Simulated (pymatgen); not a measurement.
# Simulated neutron powder pattern of K₂PtBr₆

K₂PtBr₆ is cubic, space group Fm3̄m (No. 225). What is shown is a simulation from the crystal structure: neutrons of 1 Å, from 1° to 50°, kinematic theory, B factors of 0.9 to 1.7 Å². Only the 25 strongest lines are included. Each line is drawn as a peak 0.20° wide.

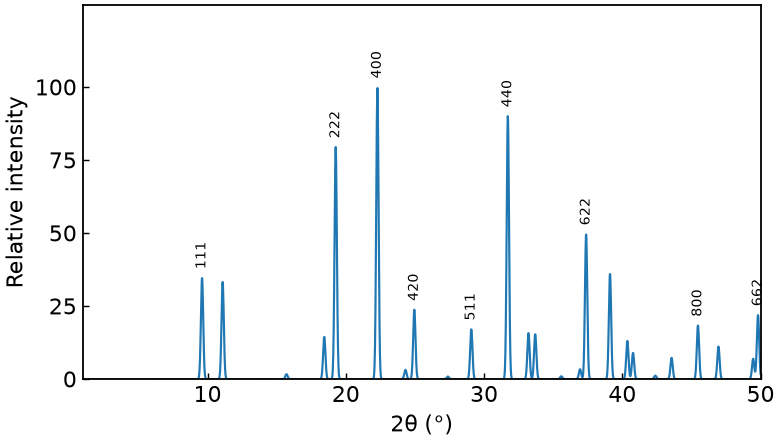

**Which spacing of lattice planes gives the strongest line?** d = λ / (2 sin θ) = 1.0000 / (2 × sin 11.140°) = 2.588 Å; the planes are (400).

**Where would the line at 39.11° stand with neutrons of 1.8 Å?** The spacing stays at 1.494 Å, so sin θ = 1.8 / (2 × 1.494) = 0.6024 and 2θ = 74.1°.

**The line at 39.11° is (444). How long is the edge of the cubic cell?** a = d√48 = 1.494 × 6.928 = 10.35 Å.

Cost of the run (pymatgen, neutron powder pattern, K2PtBr6): 1.6 s of wall time on 1 thread of Arm Neoverse V1, shared host.
